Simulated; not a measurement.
## Sb_N in AlN (F-43m), charge 0

How does the lattice of AlN (F-43m) respond to Sb_N at charge 0, and which states lie at the filling edge? The model is a cell of 54 host atoms with 1 N taken out and 1 Sb put in.

Program: an electronic-structure code. Level of theory: plane-wave PAW DFT, r2SCAN; relaxation and single points of a defect supercell. Results are calculated unless marked as measured.

## (1) The starting structure

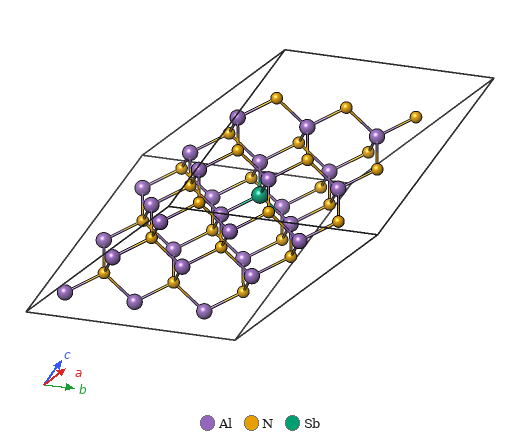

Start, viewed from a free direction; aluminium purple, nitrogen orange, antimony teal.

The cell holds 54 atoms: 27 Al, 26 N and 1 Sb. Its edges and angles: a = 9.269 Å, b = 9.269 Å, c = 9.269 Å, α = 60.0°, β = 60.0°, γ = 60.0°. It derives from AlN (space group F-43m). Nearest the centre at fractional (0.417, 0.417, 0.417): Sb28 at 0.00 Å, Al29 at 1.89 Å, Al33 at 1.89 Å, Al45 at 1.89 Å, Al27 at 1.89 Å, N44 at 3.09 Å, N34 at 3.09 Å, N32 at 3.09 Å.

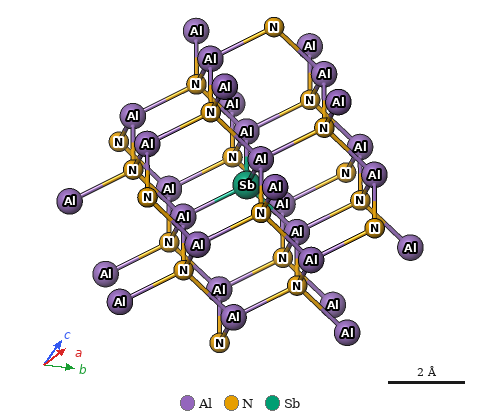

The atoms within 5 Å of the centre.

Coordinates:

```xyz
54
Lattice="0.0000 6.5542 6.5542 6.5542 0.0000 6.5542 6.5542 6.5542 0.0000" Properties=species:S:1:pos:R:3 pbc="T T T"
Al    0.0000    0.0000    0.0000
N     1.0924    1.0924    1.0924
Al    2.1847    2.1847    0.0000
N     3.2771    3.2771    1.0924
Al    4.3695    4.3695    0.0000
N     5.4618    5.4618    1.0924
Al    2.1847    0.0000    2.1847
N     3.2771    1.0924    3.2771
Al    4.3695    2.1847    2.1847
N     5.4618    3.2771    3.2771
Al    6.5542    4.3695    2.1847
N     7.6466    5.4618    3.2771
Al    4.3695    0.0000    4.3695
N     5.4618    1.0924    5.4618
Al    6.5542    2.1847    4.3695
N     7.6466    3.2771    5.4618
Al    8.7389    4.3695    4.3695
N     9.8313    5.4618    5.4618
Al    0.0000    2.1847    2.1847
N     1.0924    3.2771    3.2771
Al    2.1847    4.3695    2.1847
N     3.2771    5.4618    3.2771
Al    4.3695    6.5542    2.1847
N     5.4618    7.6466    3.2771
Al    2.1847    2.1847    4.3695
N     3.2771    3.2771    5.4618
Al    4.3695    4.3695    4.3695
Sb    5.4618    5.4618    5.4618
Al    6.5542    6.5542    4.3695
N     7.6466    7.6466    5.4618
Al    4.3695    2.1847    6.5542
N     5.4618    3.2771    7.6466
Al    6.5542    4.3695    6.5542
N     7.6466    5.4618    7.6466
Al    8.7389    6.5542    6.5542
N     9.8313    7.6466    7.6466
Al    0.0000    4.3695    4.3695
N     1.0924    5.4618    5.4618
Al    2.1847    6.5542    4.3695
N     3.2771    7.6466    5.4618
Al    4.3695    8.7389    4.3695
N     5.4618    9.8313    5.4618
Al    2.1847    4.3695    6.5542
N     3.2771    5.4618    7.6466
Al    4.3695    6.5542    6.5542
N     5.4618    7.6466    7.6466
Al    6.5542    8.7389    6.5542
N     7.6466    9.8313    7.6466
Al    4.3695    4.3695    8.7389
N     5.4618    5.4618    9.8313
Al    6.5542    6.5542    8.7389
N     7.6466    7.6466    9.8313
Al    8.7389    8.7389    8.7389
N     9.8313    9.8313    9.8313
```

The host's dielectric constants go in as inputs: 4.64 for the electrons alone, 8.51 with the ions, computed on the host (DFPT, PBEsol, on the r2SCAN cell), and a cell off the functional's own equilibrium shifts the ionic part.

The cell's shortest repeat is 9.3 Å.

## (2) Relaxation, r2SCAN

Each atom starts 0.05 Å or so off its site in a random direction: a symmetric start keeps its symmetry, and would miss off-centre moves and Jahn–Teller distortions. Forces are taken at one point at (¼, ¼, ¼).

Input file q0.relax/input.yaml:

```yaml
crystal:
  lattice:
    - [0.0, 6.55418986, 6.55418986]
    - [6.55418986, 0.0, 6.55418986]
    - [6.55418986, 6.55418986, 0.0]
  atoms:
    - { symbol: Al, position: [0.0, 0.0, 0.0] }
    - { symbol: "N", position: [0.08333333, 0.08333333, 0.08333333] }
    - { symbol: Al, position: [0.0, 0.0, 0.33333333] }
    - { symbol: "N", position: [0.08333333, 0.08333333, 0.41666667] }
    - { symbol: Al, position: [0.0, 0.0, 0.66666667] }
    - { symbol: "N", position: [0.08333333, 0.08333333, 0.75] }
    - { symbol: Al, position: [0.0, 0.33333333, 0.0] }
    - { symbol: "N", position: [0.08333333, 0.41666667, 0.08333333] }
    - { symbol: Al, position: [0.0, 0.33333333, 0.33333333] }
    - { symbol: "N", position: [0.08333333, 0.41666667, 0.41666667] }
    - { symbol: Al, position: [0.0, 0.33333333, 0.66666667] }
    - { symbol: "N", position: [0.08333333, 0.41666667, 0.75] }
    - { symbol: Al, position: [0.0, 0.66666667, 0.0] }
    - { symbol: "N", position: [0.08333333, 0.75, 0.08333333] }
    - { symbol: Al, position: [0.0, 0.66666667, 0.33333333] }
    - { symbol: "N", position: [0.08333333, 0.75, 0.41666667] }
    - { symbol: Al, position: [0.0, 0.66666667, 0.66666667] }
    - { symbol: "N", position: [0.08333333, 0.75, 0.75] }
    - { symbol: Al, position: [0.33333333, 0.0, 0.0] }
    - { symbol: "N", position: [0.41666667, 0.08333333, 0.08333333] }
    - { symbol: Al, position: [0.33333333, 0.0, 0.33333333] }
    - { symbol: "N", position: [0.41666667, 0.08333333, 0.41666667] }
    - { symbol: Al, position: [0.33333333, 0.0, 0.66666667] }
    - { symbol: "N", position: [0.41666667, 0.08333333, 0.75] }
    - { symbol: Al, position: [0.33333333, 0.33333333, 0.0] }
    - { symbol: "N", position: [0.41666667, 0.41666667, 0.08333333] }
    - { symbol: Al, position: [0.33333333, 0.33333333, 0.33333333] }
    - { symbol: Sb, position: [0.41666667, 0.41666667, 0.41666667] }
    - { symbol: Al, position: [0.33333333, 0.33333333, 0.66666667] }
    - { symbol: "N", position: [0.41666667, 0.41666667, 0.75] }
    - { symbol: Al, position: [0.33333333, 0.66666667, 0.0] }
    - { symbol: "N", position: [0.41666667, 0.75, 0.08333333] }
    - { symbol: Al, position: [0.33333333, 0.66666667, 0.33333333] }
    - { symbol: "N", position: [0.41666667, 0.75, 0.41666667] }
    - { symbol: Al, position: [0.33333333, 0.66666667, 0.66666667] }
    - { symbol: "N", position: [0.41666667, 0.75, 0.75] }
    - { symbol: Al, position: [0.66666667, 0.0, 0.0] }
    - { symbol: "N", position: [0.75, 0.08333333, 0.08333333] }
    - { symbol: Al, position: [0.66666667, 0.0, 0.33333333] }
    - { symbol: "N", position: [0.75, 0.08333333, 0.41666667] }
    - { symbol: Al, position: [0.66666667, 0.0, 0.66666667] }
    - { symbol: "N", position: [0.75, 0.08333333, 0.75] }
    - { symbol: Al, position: [0.66666667, 0.33333333, 0.0] }
    - { symbol: "N", position: [0.75, 0.41666667, 0.08333333] }
    - { symbol: Al, position: [0.66666667, 0.33333333, 0.33333333] }
    - { symbol: "N", position: [0.75, 0.41666667, 0.41666667] }
    - { symbol: Al, position: [0.66666667, 0.33333333, 0.66666667] }
    - { symbol: "N", position: [0.75, 0.41666667, 0.75] }
    - { symbol: Al, position: [0.66666667, 0.66666667, 0.0] }
    - { symbol: "N", position: [0.75, 0.75, 0.08333333] }
    - { symbol: Al, position: [0.66666667, 0.66666667, 0.33333333] }
    - { symbol: "N", position: [0.75, 0.75, 0.41666667] }
    - { symbol: Al, position: [0.66666667, 0.66666667, 0.66666667] }
    - { symbol: "N", position: [0.75, 0.75, 0.75] }
  host:
    repeats: [3, 3, 3]
    atoms:
      - { symbol: Al, position: [0.0, 0.0, 0.0] }
      - { symbol: "N", position: [0.25, 0.25, 0.25] }
basis:
  ecutwfc: 500
  xc_grid: 2
hamiltonian:
  xc: r2scan
  pseudopotentials: { kind: paw, paw: { folder: soft_1 } }
kpoints:
  mp_grid: { grid: [1, 1, 1], shift: [0.25, 0.25, 0.25] }
scf:
  occupations: { method: fixed }
  max_iter: 80
output:
  forces: true
  charged_corrections:
    epsilon: 4.64
    static_epsilon: 8.51
    defect_position: [0.416667, 0.416667, 0.416667]
relax:
  f_tol: 0.02
  max_steps: 80
  random_displacement: { amplitude: 0.05, seed: 4596 }
checkpoint:
  write: "../q0.relax.run"
  compress: false
  write_wavefunctions: true
  write_every: 100000
```

On the command line:

```
$ dft run input.yaml --threads 4 --pin off --max-ram 7536MiB --backend cpu --events-out ev --progress --plain --runs-dir out
```

Numbers of over 12 decimals in the logs are rounded to 6 here.

Log:

```text
[... repeated set-up lines and file paths are left out, and long positions are rounded to six places ...]
Engine: dft, aarch64-unknown-linux-gnu
Pseudopotentials: kind: paw
Pseudopotential: Al, paw, valence charge 3, recommended cutoff 500 eV (meta_gga), soft_1/Al.paw
Pseudopotential: N, paw, valence charge 5, recommended cutoff 500 eV (meta_gga), soft_1/N.paw
Pseudopotential: Sb, paw, valence charge 15, recommended cutoff 500 eV (meta_gga), soft_1/Sb.paw
Functional definition: r2SCAN
  parameter k0 = 0.174
  parameter k1 = 0.065
  parameter a1 = 4.9479
  exchange = r2scan_x(k0 = k0, k1 = k1, a1 = a1)
  correlation = r2scan_c
Crystal: 54 atoms, lattice volume = 563.102 Å³
Basis set: ecut = 500 eV, 14331 PW (Γ), exchange–correlation on 144×144×144 points (8 copies of the dense FFT grid, shifted against one another)
Bands: 167, of which v1, the nominal top of the filled ones, is band 113 counted from 1 (112 counted from 0)
Symmetry: 1 space group operations
k-points: 1
Non-local potential: Al, projectors of the file, l = 0: 2, l = 1: 2, l = 2: 1
Non-local potential: N, projectors of the file, l = 0: 2, l = 1: 2, l = 2: 1
Non-local potential: Sb, projectors of the file, l = 0: 2, l = 1: 2, l = 2: 2, l = 3: 1
PAW form: soft (Blöchl's): semilocal exchange-correlation on the pseudo side does not see the compensation charge
PAW frozen core: Al, regenerated for the run's functional (the file was generated under x = pbe(κ = 0.804, μ = 0.219515), c = pbe(β = 0.066725))
PAW frozen core: N, regenerated for the run's functional (the file was generated under x = pbe(κ = 0.804, μ = 0.219515), c = pbe(β = 0.066725))
PAW frozen core: Sb, regenerated for the run's functional (the file was generated under x = pbe(κ = 0.804, μ = 0.219515), c = pbe(β = 0.066725))
PAW one-centre angular grid: Al, 302 points (default); XC on 160 Gauss nodes
PAW one-centre angular grid: N, 302 points (default); XC on 160 Gauss nodes
PAW one-centre angular grid: Sb, 590 points (default); XC on 160 Gauss nodes
Initial density: superposition of atomic densities (chi_scale 0.1, normalization cell, long waves kept (reshape's long-wave potential 0.38 eV rms))
Initial wavefunctions: pseudopotential atomic-orbital guess
Functional: x = r2scan, c = r2scan; τ floored in thin density (d = 2e-4 eV/Å³)
SCF iter   1: F=—  HF=-31180.847573 eV  |F-HF|=—  |Δ(HF+E_count)|=         —  Δρ=1.31e-1  dr2=1.24e2  dr2_τ=1.41e1  ethr=3.10e-3  ⟨swp⟩=5.0  Hψ=546  notcnv=0  defer=51
preconditioner: auto → Resta (q_TF=auto, 2.343 Å⁻¹)  ε∞=3.3  [insulator: Δε(μ)=4.788 eV  Ē_g=15.100 eV  n_scr=112 (ndim 8)  ℏωp=23.0 eV  f_vac=0.000  ε∞_Penn≈3.3]
SCF iter   2: F=—  HF=-31151.416572 eV  |F-HF|=—  |Δ(HF+E_count)|=    2.94e1  Δρ=4.81e-2  dr2=1.14e1  dr2_τ=2.51e0  ethr=3.10e-3  ⟨swp⟩=5.0  Hψ=366  notcnv=0  defer=52
SCF iter   3: F=—  HF=-31153.120354 eV  |F-HF|=—  |Δ(HF+E_count)|=    1.70e0  Δρ=2.33e-2  dr2=2.35e0  dr2_τ=1.25e-1  ethr=3.10e-3  ⟨swp⟩=3.0  Hψ=209  notcnv=0  defer=52
SCF iter   4: F=—  HF=-31153.268242 eV  |F-HF|=—  |Δ(HF+E_count)|=   1.48e-1  Δρ=2.78e-3  dr2=2.73e-2  dr2_τ=3.98e-3  ethr=1.04e-3  ⟨swp⟩=4.0  Hψ=292  notcnv=0  defer=52
SCF iter   5: F=—  HF=-31153.274724 eV  |F-HF|=—  |Δ(HF+E_count)|=   6.48e-3  Δρ=8.78e-4  dr2=4.17e-3  dr2_τ=4.96e-4  ethr=1.21e-5  ⟨swp⟩=2.0  Hψ=234  notcnv=0  defer=52
SCF iter   6: F=—  HF=-31153.274311 eV  |F-HF|=—  |Δ(HF+E_count)|=   4.13e-4  Δρ=3.06e-4  dr2=5.00e-4  dr2_τ=6.81e-5  ethr=1.85e-6  ⟨swp⟩=2.0  Hψ=282  notcnv=0  defer=52
SCF iter   7: F=—  HF=-31153.274348 eV  |F-HF|=—  |Δ(HF+E_count)|=   3.64e-5  Δρ=7.83e-5  dr2=3.01e-5  dr2_τ=4.18e-6  ethr=2.21e-7  ⟨swp⟩=2.0  Hψ=232  notcnv=0  defer=52
SCF iter   8: F=-31153.274349 eV  HF=-31153.274349 eV  |F-HF|=3.39e-7  |Δ(HF+E_count)|=   9.36e-7  Δρ=1.91e-5  dr2=1.46e-6  dr2_τ=1.54e-7  ethr=4.42e-9  ⟨swp⟩=4.0  Hψ=505  notcnv=0
SCF 1 converged in 8 iterations: F = -31153.274349 eV  dr2 = 1.46e-6
  greatest PAW one-centre occupation: 0.996 electrons in one spin orbital (limit 2), on the Sb atom at site 27 (counted from 0), in its partial waves of l = 2
relax step   1: F+E_penalty+E_count = -31153.27434900 eV  Δ(F+E_penalty+E_count) = +0.000e0 eV  max|allowed force component| = 1.464e1 eV/Å  Δτ_max = 0.0000 Å  (8 SCF iters, dr2 threshold 1.00e-5 eV, accepted)
[... the SCF cycles and remarks between the steps are left out from here to the last step ...]
relax step   2: F+E_penalty+E_count = -31163.87579039 eV  Δ(F+E_penalty+E_count) = -1.060e1 eV  max|allowed force component| = 5.929e0 eV/Å  Δτ_max = 0.1949 Å  (5 SCF iters, dr2 threshold 1.00e-4 eV, accepted)
relax step   3: F+E_penalty+E_count = -31168.38292308 eV  Δ(F+E_penalty+E_count) = -4.507e0 eV  max|allowed force component| = 1.314e0 eV/Å  Δτ_max = 0.2000 Å  (6 SCF iters, dr2 threshold 1.00e-4 eV, accepted)
relax step   4: F+E_penalty+E_count = -31168.50496036 eV  Δ(F+E_penalty+E_count) = -1.220e-1 eV  max|allowed force component| = 1.367e0 eV/Å  Δτ_max = 0.1414 Å  (5 SCF iters, dr2 threshold 1.00e-4 eV, accepted)
relax step   5: F+E_penalty+E_count = -31168.68043762 eV  Δ(F+E_penalty+E_count) = -1.755e-1 eV  max|allowed force component| = 8.841e-2 eV/Å  Δτ_max = 0.1280 Å  (5 SCF iters, dr2 threshold 1.00e-4 eV, accepted)
relax step   6: F+E_penalty+E_count = -31168.66238530 eV  Δ(F+E_penalty+E_count) = +1.805e-2 eV  max|allowed force component| = 1.761e-1 eV/Å  Δτ_max = 0.0106 Å  (6 SCF iters, dr2 threshold 4.88e-7 eV, rejected (line search))
SCF iter   1: F=—  HF=-31168.685776 eV  |F-HF|=—  |Δ(HF+E_count)|=         —  Δρ=1.14e-3  dr2=7.35e-3  dr2_τ=2.02e-2  ethr=3.46e-5  ⟨swp⟩=5.0  Hψ=331  notcnv=0  defer=52
SCF iter   2: F=—  HF=-31168.684173 eV  |F-HF|=—  |Δ(HF+E_count)|=   1.60e-3  Δρ=6.13e-4  dr2=2.18e-3  dr2_τ=2.44e-5  ethr=3.25e-6  ⟨swp⟩=3.0  Hψ=259  notcnv=0  defer=52
SCF iter   3: F=—  HF=-31168.683511 eV  |F-HF|=—  |Δ(HF+E_count)|=   6.62e-4  Δρ=1.09e-4  dr2=3.65e-5  dr2_τ=5.45e-6  ethr=9.65e-7  ⟨swp⟩=2.0  Hψ=224  notcnv=0  defer=51
SCF iter   4: F=—  HF=-31168.683313 eV  |F-HF|=—  |Δ(HF+E_count)|=   1.98e-4  Δρ=4.29e-5  dr2=8.50e-6  dr2_τ=1.29e-6  ethr=1.61e-8  ⟨swp⟩=2.0  Hψ=225  notcnv=0  defer=50
SCF iter   5: F=—  HF=-31168.683314 eV  |F-HF|=—  |Δ(HF+E_count)|=   9.66e-7  Δρ=1.13e-5  dr2=7.75e-7  dr2_τ=1.12e-7  ethr=3.76e-9  ⟨swp⟩=2.0  Hψ=224  notcnv=0  defer=50
SCF iter   6: F=-31168.683314 eV  HF=-31168.683314 eV  |F-HF|=5.68e-9  |Δ(HF+E_count)|=   4.96e-8  Δρ=2.38e-6  dr2=2.35e-8  dr2_τ=2.59e-9  ethr=4.42e-11  ⟨swp⟩=4.0  Hψ=505  notcnv=0
SCF 7 converged in 6 iterations: F = -31168.683314 eV  dr2 = 2.35e-8
relax step   7: F+E_penalty+E_count = -31168.68331365 eV  Δ(F+E_penalty+E_count) = -2.876e-3 eV  max|allowed force component| = 1.866e-2 eV/Å  Δτ_max = 0.0051 Å  (6 SCF iters, accepted)
NSCF: frozen V_eff on 1 k-points
the band table was solved once a step of the walk had ended and its energy, with any forces and stress, was formed, with the checks that follow a solve (941 applications of the Hamiltonian). They found nothing against the state; [...]
iter 1 solved again at ethr=1.04e-11 eV; its pass at ethr=3.10e-3 eV (dr2=2.36e-8 eV) is discarded
SCF iter   1: F=—  HF=-31168.683314 eV  |F-HF|=—  |Δ(HF+E_count)|=         —  Δρ=2.38e-6  dr2=2.34e-8  dr2_τ=2.59e-9  ethr=1.04e-11  ⟨swp⟩=1.0  Hψ=467  notcnv=0
SCF iter   2: F=-31168.683314 eV  HF=-31168.683314 eV  |F-HF|=5.16e-9  |Δ(HF+E_count)|=   6.14e-9  Δρ=1.22e-6  dr2=6.14e-9  dr2_τ=3.84e-10  ethr=1.04e-11  ⟨swp⟩=3.0  Hψ=396  notcnv=0
SCF 8 converged in 2 iterations: F = -31168.683314 eV  dr2 = 6.14e-9
NSCF: frozen V_eff on 1 k-points
the band table was solved once a step of the walk had ended and its energy, with any forces and stress, was formed, with the checks that follow a solve (643 applications of the Hamiltonian). They found nothing against the state; [...]
SCF converged after 2 iterations
Free energy (F): -31168.683314 eV
Harris-Foulkes:  -31168.683314 eV  (|F-HF|=5.16e-9)
Internal energy: -31168.683314 eV  (E = F + TS)
E sigma→0 (E₀):  -31168.683314 eV
Fermi energy:    9.209070 eV
--- Per-component energies (eV) ---
  E_band       = 253.113120
  E_kinetic    = 4342.354283
  E_local      = -7171.311657  (includes V_loc(G=0)·N_el)
  E_nonlocal   = 1544.458683
  E_hartree    = 2802.580392
  E_xc         = -2643.622247
  E_vxc        = -3210.054378  (∫ρ·V_xc dr)
  E_paw        = -20782.088432  (= ΣΔE_a)
  E_vpaw       = -1028.112454  (= ΣTr[D̂ρ^β])
  E_aug_tail   = -0.000044  (compensation charges beyond the density's cutoff)
  E_vtau       = 170.618091  (kinetic-family band-sum trace: ∫τ·v_τ [+ j·A + Jᵃ·Aᵃ] dr)
  E_ewald      = -9259.168746
  E_core_change = -1.885547  (= ΣΔE_core)
  E_smearing   = -0.000000  (= −TS)
  E_closure    = 0.000000  (closes the sum)
  Σ components = -31168.683314   (vs F -31168.683314, Δ=0.00e0)
--- Forces (eV/Å), atoms counted from 1 ---
  atom   1  Al     0.00244913     0.00556074     0.00372226
  atom   2  N     -0.00732399     0.00558167     0.00117533
  [... 13 atoms left out ...]
  atom  16  N      0.01057340    -0.00555936     0.00036564
  [... 10 atoms left out ...]
  atom  27  Al    -0.00289640    -0.00657804    -0.00540394
  atom  28  Sb    -0.00450830    -0.00274166    -0.00108877
  atom  29  Al     0.00270524    -0.01278053     0.00156802
  atom  30  N     -0.00691737     0.00188290     0.00013845
  [... 1 atom left out ...]
  atom  32  N     -0.00205987    -0.00248490     0.01072871
  atom  33  Al     0.01097276    -0.01654383     0.00356991
  atom  34  N     -0.00289750     0.00776553     0.00019437
  [... 10 atoms left out ...]
  atom  45  Al     0.01867012    -0.01263959    -0.00722247
  atom  46  N     -0.00203085     0.00294517     0.00156599
  [... 8 atoms left out ...]
  max |Σ_I F_I| component: 3.63e-3 eV/Å
--- Band table (eV) ---
  k-point 0: bands = ["-18.2090", "-18.1985", "-18.1982", "-18.1207", [... 159 left out ...] "18.8283", "18.9724", "19.0410", "19.0423"]
--- Relaxed structure (7 steps of the walk, 6 accepted, 0 SCFs on fresh bases) ---
  F+E_penalty+E_count = -31168.68331365 eV   max|allowed force component| = 1.866e-2 eV/Å
  atoms:
    - { symbol: Al, position: [-0.000457, -0.000112, -0.000261] }
    - { symbol: N, position: [0.083496, 0.083819, 0.083747] }
    [... 13 atoms left out ...]
    - { symbol: N, position: [0.074197, 0.758905, 0.416916] }
    [... 10 atoms left out ...]
    - { symbol: Al, position: [0.315769, 0.315514, 0.315688] }
    - { symbol: Sb, position: [0.417349, 0.415890, 0.416868] }
    - { symbol: Al, position: [0.315857, 0.315367, 0.719519] }
    - { symbol: N, position: [0.416924, 0.417153, 0.759283] }
    [... 1 atom left out ...]
    - { symbol: N, position: [0.416815, 0.759072, 0.074074] }
    - { symbol: Al, position: [0.316028, 0.718554, 0.315908] }
    - { symbol: N, position: [0.416951, 0.759106, 0.417100] }
    [... 10 atoms left out ...]
    - { symbol: Al, position: [0.720015, 0.315122, 0.315462] }
    - { symbol: N, position: [0.759263, 0.416989, 0.416968] }
    [... 8 atoms left out ...]
```

It took 51 s on 4 threads of Arm Neoverse V2, shared host; peak memory 1.2 GiB; 3.2 min of CPU time.

The steps of the relaxation:

```csv
step,energy less that of the first step (eV),largest force component (eV/Å)
1,0.0000,14.6419
2,-10.6014,5.9295
3,-15.1086,1.3143
4,-15.2306,1.3666
5,-15.4061,0.0884
6,-15.3880,0.1761
7,-15.4090,0.0187
```

Relaxation step 6 was tried and not accepted.

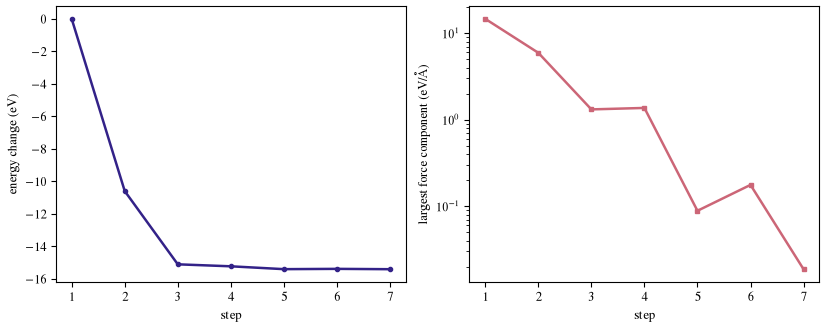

Energy and largest force along the relaxation.

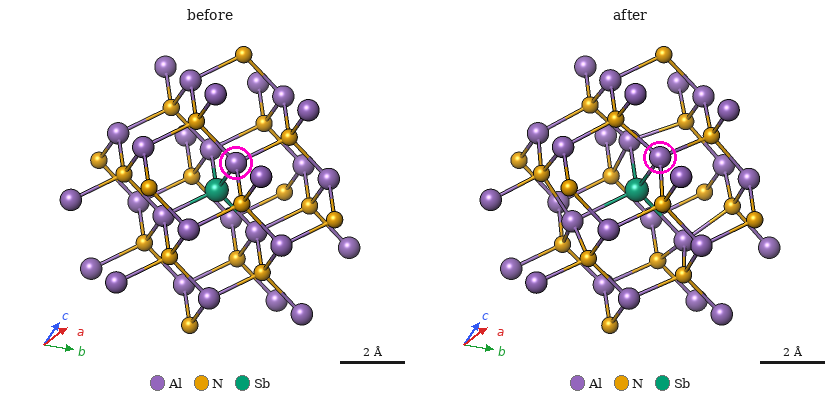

Before and after: the atoms that start within 5 Å of the centre. Al45, which moves most, is ringed if it is among them.

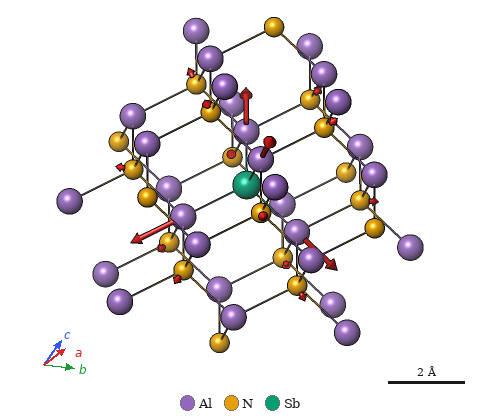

Displacements in the relaxation from the typed sites near the centre, exaggerated; the longest in the cell stands for 0.40 Å.

The atoms that moved most (Å, from the sites as typed, ahead of the random displacement):

```csv
atom,dx,dy,dz,length
Al45,-0.236,0.233,0.231,0.404
Al27,-0.232,-0.230,-0.231,0.400
Al29,0.229,0.232,-0.232,0.400
Al33,0.226,-0.227,0.227,0.393
N40,-0.063,0.065,-0.002,0.091
N30,0.065,0.063,0.006,0.090
N24,0.000,0.065,-0.062,0.090
N46,0.005,0.063,0.064,0.090
```

The largest force component ends at 0.0187 eV/Å, within the tolerance of 0.02 eV/Å. The energy fell by 15.41 eV, counted from the randomly displaced start.

Neighbours of Sb28 at the end:

```csv
atom,distance (Å)
Al29,2.291
Al33,2.291
Al45,2.291
Al27,2.294
N22,3.172
N40,3.174
N46,3.175
N26,3.175
N24,3.175
N44,3.176
N10,3.176
N12,3.177
N30,3.178
N32,3.179
N16,3.180
N34,3.181
```

(Continued in part 2 of 2.)

[Logs are printed without paths, hosts, clocks, repeated set-up lines and the standing remarks that a program may print on its own settings, such as how far it seeks lower states.]

[Hosts, paths, dates, database ids (printed as entryN), source tags and the programs' standing remarks are cut or masked in the printed files.]

[A defect's name tells the site on which it was built; relaxed atoms can leave that site.]

[For some hosts the program warned that the k-mesh of the response run may be too coarse for force constants and the static dielectric constant; such warnings are not shown here.]
